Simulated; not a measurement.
# Al₂H+ (quintet): wave-function methods side by side, cc-pVDZ, part 2 of 2

Gaussian basis; cc-pVDZ, core rule «outside noble gas», up to 10 orbitals frozen. Earlier steps stand in the parts before.

### 13 CASSCF and MRCISD+Q(relaxed), 6 electrons in 9 orbitals

in.yaml

```yaml
crystal:
  periodic: [false, false, false]
  atoms:
    - {symbol: Al, position_ang: [0.000000, 0.000000, 0.259056]}
    - {symbol: Al, position_ang: [0.000000, 0.000000, -2.101360]}
    - {symbol: H, position_ang: [0.000000, 0.000000, 1.842303]}
basis:
  gaussian: {orbitals: cc-pVDZ}
total_charge: 1
magnetization: {spin_polarized: false, initial_magnetization: 4}
correlation: {method: fic_mrcisd_q_relaxed, electrons: outside_noble_gas, active_space: {window: {electrons: 6, orbitals: 9}, shells: [{species: Al, l: s, shell: 3}, {species: Al, l: p, shell: 3}, {species: H, l: s, shell: 1}]}}
```

Command:

```console
$ dft run in.yaml --threads 1 --pin off --events-out ev --progress --plain --max-ram 2816MiB --backend cpu
```

The program printed, cut to the lines that bear on the results:

```text
Functional definition: HF
  name "HF"
  cite "Fock, Z. Phys. 61, 126 (1930) doi:10.1007/BF01340294"
  parent pbe
[...]
743 factors; integrals over basis functions are off by at most 1.2e-7 eV
[...]
mean field -13170.17087673 eV, -483.9948526575 hartree, gradient 7.4e-6 eV, S^2 6.000000; 0 other end points of the search recorded, 0 dependent functions left out
reference -13170.17087673 eV, -483.9948526575 hartree; 15, 11 occupied and 26, 30 virtual orbitals, 743 factors
state -13171.13017288 eV, -484.0301061408 hartree
contracted CI cycle   1: correlation 0.00000000 eV, 0.0000000000 hartree, residual 6.16e0 eV
contracted CI cycle   2: correlation -1.01432296 eV, -0.0372756811 hartree, residual 1.48e0 eV
contracted CI cycle   3: correlation -1.07713276 eV, -0.0395838989 hartree, residual 5.89e-1 eV
contracted CI cycle   4: correlation -1.08844656 eV, -0.0399996734 hartree, residual 3.25e-1 eV
contracted CI cycle   5: correlation -1.09272043 eV, -0.0401567351 hartree, residual 2.42e-1 eV
contracted CI cycle   6: correlation -1.09541954 eV, -0.0402559256 hartree, residual 2.04e-1 eV
contracted CI cycle   7: correlation -1.09683361 eV, -0.0403078915 hartree, residual 1.17e-1 eV
contracted CI cycle   8: correlation -1.09719721 eV, -0.0403212537 hartree, residual 5.47e-2 eV
contracted CI cycle   9: correlation -1.09727707 eV, -0.0403241885 hartree, residual 2.56e-2 eV
contracted CI cycle  10: correlation -1.09729422 eV, -0.0403248189 hartree, residual 1.07e-2 eV
contracted CI cycle  11: correlation -1.09729759 eV, -0.0403249428 hartree, residual 5.19e-3 eV
contracted CI cycle  12: correlation -1.09729830 eV, -0.0403249688 hartree, residual 2.52e-3 eV
contracted CI cycle  13: correlation -1.09729848 eV, -0.0403249753 hartree, residual 1.07e-3 eV
state -13171.13017288 eV, -484.0301061408 hartree; corrected -13172.27534350 eV, -484.0721903845 hartree
Total energy: -13172.27534350 eV, -484.0721903845 hartree
Checks for a lower state left out: starts, orbital_swaps
```

It took 6.5 s on 1 thread of AMD EPYC 7R13, shared host; peak memory 0.34 GiB.

From the report: 320 determinants; active occupations 1.95, 1.01, 0.98, 0.98, 0.98, 0.04, 0.02, 0.02, 0.01.

### 14 CASSCF and NEVPT2, 6 electrons in 9 orbitals

in.yaml

```yaml
crystal:
  periodic: [false, false, false]
  atoms:
    - {symbol: Al, position_ang: [0.000000, 0.000000, 0.259056]}
    - {symbol: Al, position_ang: [0.000000, 0.000000, -2.101360]}
    - {symbol: H, position_ang: [0.000000, 0.000000, 1.842303]}
basis:
  gaussian: {orbitals: cc-pVDZ}
total_charge: 1
magnetization: {spin_polarized: false, initial_magnetization: 4}
correlation: {method: sc_nevpt2, electrons: outside_noble_gas, active_space: {window: {electrons: 6, orbitals: 9}, shells: [{species: Al, l: s, shell: 3}, {species: Al, l: p, shell: 3}, {species: H, l: s, shell: 1}]}}
```

Same command.

The program printed:

```text
Functional definition: HF
  name "HF"
  cite "Fock, Z. Phys. 61, 126 (1930) doi:10.1007/BF01340294"
  parent pbe
  exchange = exact_x
  correlation = 0
743 factors; integrals over basis functions are off by at most 1.2e-7 eV
mean field evaluation 1: about -13168.4392 eV, gradient 6.8e0 eV
mean field evaluation 2: about -13168.4450 eV, gradient 6.8e0 eV
mean field evaluation 4: about -13169.4667 eV, gradient 1.8e0 eV
mean field evaluation 8: about -13168.7855 eV, gradient 4.3e0 eV
mean field evaluation 16: about -13170.1709 eV, gradient 3.3e-6 eV
mean field -13170.17087673 eV, -483.9948526575 hartree, gradient 7.4e-6 eV, S^2 6.000000; 0 other end points of the search recorded, 0 dependent functions left out
reference -13170.17087673 eV, -483.9948526575 hartree; 15, 11 occupied and 26, 30 virtual orbitals, 743 factors
state -13171.13017288 eV, -484.0301061408 hartree
state -13171.13017288 eV, -484.0301061408 hartree; corrected -13171.87591931 eV, -484.0575118166 hartree
Total energy: -13171.87591931 eV, -484.0575118166 hartree
Checks for a lower state left out: starts, orbital_swaps
```

It took 1.7 s on 1 thread of AMD EPYC 7R13, shared host.

From the report: 320 determinants; active occupations 1.95, 1.01, 0.98, 0.98, 0.98, 0.04, 0.02, 0.02, 0.01.

### 15 Full CI

in.yaml

```yaml
crystal:
  periodic: [false, false, false]
  atoms:
    - {symbol: Al, position_ang: [0.000000, 0.000000, 0.259056]}
    - {symbol: Al, position_ang: [0.000000, 0.000000, -2.101360]}
    - {symbol: H, position_ang: [0.000000, 0.000000, 1.842303]}
basis:
  gaussian: {orbitals: cc-pVDZ}
total_charge: 1
magnetization: {spin_polarized: false, initial_magnetization: 4}
correlation: {method: fci, electrons: outside_noble_gas}
```

The command is unchanged.

The program printed:

```text
Functional definition: HF
  name "HF"
  cite "Fock, Z. Phys. 61, 126 (1930) doi:10.1007/BF01340294"
  parent pbe
  exchange = exact_x
  correlation = 0
743 factors; integrals over basis functions are off by at most 1.2e-7 eV
mean field evaluation 1: about -13168.4392 eV, gradient 6.8e0 eV
mean field evaluation 2: about -13168.4450 eV, gradient 6.8e0 eV
mean field evaluation 4: about -13169.4667 eV, gradient 1.8e0 eV
mean field evaluation 8: about -13168.7855 eV, gradient 4.3e0 eV
mean field evaluation 16: about -13170.1709 eV, gradient 3.3e-6 eV
mean field -13170.17087673 eV, -483.9948526575 hartree, gradient 7.4e-6 eV, S^2 6.000000; 0 other end points of the search recorded, 0 dependent functions left out
mean field evaluation 32: about -13170.2016 eV, gradient 5.3e-5 eV
10 core orbitals not correlated: weight in the atoms' cores, before any rotation towards them, 1.000 or more for the frozen orbitals, at most 0.000 for the correlated occupied ones
reference -13170.17087673 eV, -483.9948526575 hartree; 5, 1 occupied and 26, 30 virtual orbitals, 743 factors
state -13172.25935917 eV, -484.0716029714 hartree
Total energy: -13172.25935917 eV, -484.0716029714 hartree
```

Wall time 2 min (1 thread of AMD EPYC 7R13, shared host); peak memory 0.35 GiB.

From the report: 1,322,328 determinants, symmetry A2.

### 16 Natural occupations

Natural occupations of the FCI state about the gap (report; correlated orbitals 1 to 10): 1.908, 1.017, 0.972, 0.963, 0.963, 0.045, 0.032, 0.032, 0.011, 0.010. The count of effectively unpaired electrons, Σ n²(2 − n)², is 4.04; a single determinant of this spin has 4.

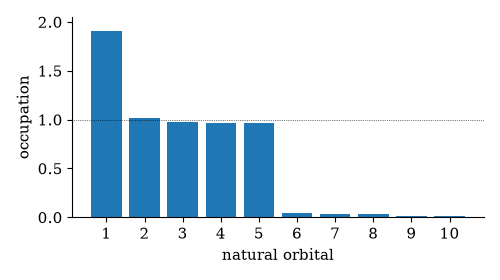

Natural occupations of the FCI state.

### 17 Misses and costs

The yardstick is full CI for this spin, exact in this basis with these frozen cores. Rows without a time come out of other runs: HF, MP2 and CCSD of CCSD(T), CCSDT of CCSDT(Q), CASSCF and MRCISD of the multireference runs. The times of RCCSD(T), UCCSD(T) include forces.

Differences are taken before rounding.

| method | energy from the lowest RHF (meV) | from FCI (meV) | time |
| --- | --- | --- | --- |
| RHF | 0.0 | +2088.6 |  |
| UHF | -30.7 | +2057.9 |  |
| RMP2 | -1339.7 | +748.9 |  |
| UMP2 | -1358.1 | +730.5 |  |
| CISD | -1948.4 | +140.2 | 1.2 s |
| RCCSD | -1965.6 | +123.0 |  |
| UCCSD | -1971.4 | +117.1 |  |
| RCCSD(T) | -2038.3 | +50.2 | 2.3 s |
| UCCSD(T) | -2041.7 | +46.8 | 2.2 s |
| BCCD(T) | -2043.5 | +45.0 | 1.1 s |
| RCCSDT | -2083.1 | +5.4 |  |
| UCCSDT | -2084.3 | +4.3 |  |
| CISDTQ | -2087.0 | +1.5 | 27 s (GPU) |
| RCCSDT(Q) | -2087.3 | +1.3 | 4.3 s |
| UCCSDT(Q) | -2088.6 | 0.0 | 5 s |
| RCCSDTQ | -2088.5 | +0.1 | 23 s (GPU) |
| UCCSDTQ | -2089.2 | -0.6 | 21 s (GPU) |
| CASSCF valence | -959.4 | +1129.2 |  |
| NEVPT2 valence | -1705.1 | +383.4 | 1.7 s |
| MRCISD valence | -2023.1 | +65.5 |  |
| MRCISD+Q valence | -2064.2 | +24.3 | 3.5 s |
| MRCISD+Q(relaxed) valence | -2104.5 | -16.0 | 6.5 s |
| FCI | -2088.6 | 0 | 2 min |

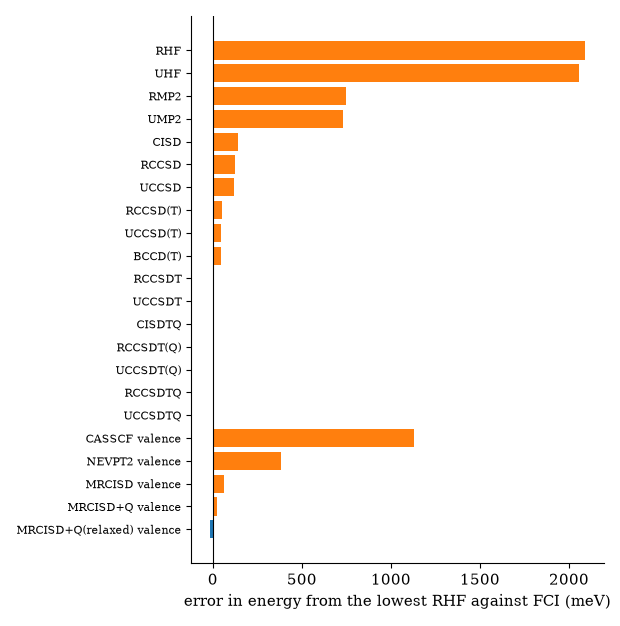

Error of each method against FCI.

Some runs used a GPU and others CPU threads alone; cost is compared among the CPU runs only.

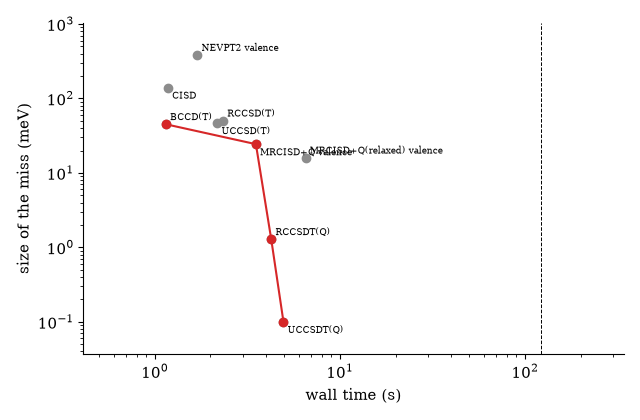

Accuracy for the time spent; red marks the levels that beat every quicker one drawn (of those quicker than the yardstick), and the dashed line is the time of FCI. Misses under 0.1 meV are drawn at that value. Times are from a shared host.

### 18 Outcome

The summary covers parts 1 to 2.

```
                          quantity                                                                                                        value
          FCI below the RHF energy                                                                                                   -2.0886 eV
                     RMP2 from FCI                                                                                                   +748.9 meV
                     UMP2 from FCI                                                                                                   +730.5 meV
                    RCCSD from FCI                                                                                                   +123.0 meV
                 RCCSD(T) from FCI                                                                                                    +50.2 meV
                 UCCSD(T) from FCI                                                                                                    +46.8 meV
                RCCSDT(Q) from FCI                                                                                                     +1.3 meV
                UCCSDT(Q) from FCI                                                                                                      0.0 meV
           NEVPT2 valence from FCI                                                                                                   +383.4 meV
         MRCISD+Q valence from FCI                                                                                                    +24.3 meV
MRCISD+Q(relaxed) valence from FCI                                                                                                    -16.0 meV
 levels within 1 kcal/mol (43 meV)  RCCSDT, UCCSDT, CISDTQ, RCCSDT(Q), UCCSDT(Q), RCCSDTQ, UCCSDTQ, MRCISD+Q valence, MRCISD+Q(relaxed) valence
                     T1 diagnostic                                                                                                        0.057
    effectively unpaired electrons                                                                                                         4.04
```

RCCSD(T) lands +50.2 meV from the yardstick (2.4 % of the correlation energy). MRCISD+Q(relaxed) valence falls below full CI: the +Q correction isn't variational, and the cores differ from full CI's. The occupations are near whole numbers, but T1 = 0.057 shows that the orbitals relax strongly. Of the multireference levels listed MRCISD+Q(relaxed) valence comes nearest in total energy (-16.0 meV), which doesn't show that its space is the better one. These misses are within one basis, not against nature; the frozen cores of restricted and unrestricted runs differ, which can shift their rows.

UCCSDT(Q) reaches 0.0 meV from the reference in 5 s, where FCI took 2 min; the quickest level in the cost chart, BCCD(T), takes 1.1 s and misses by 45.0 meV.
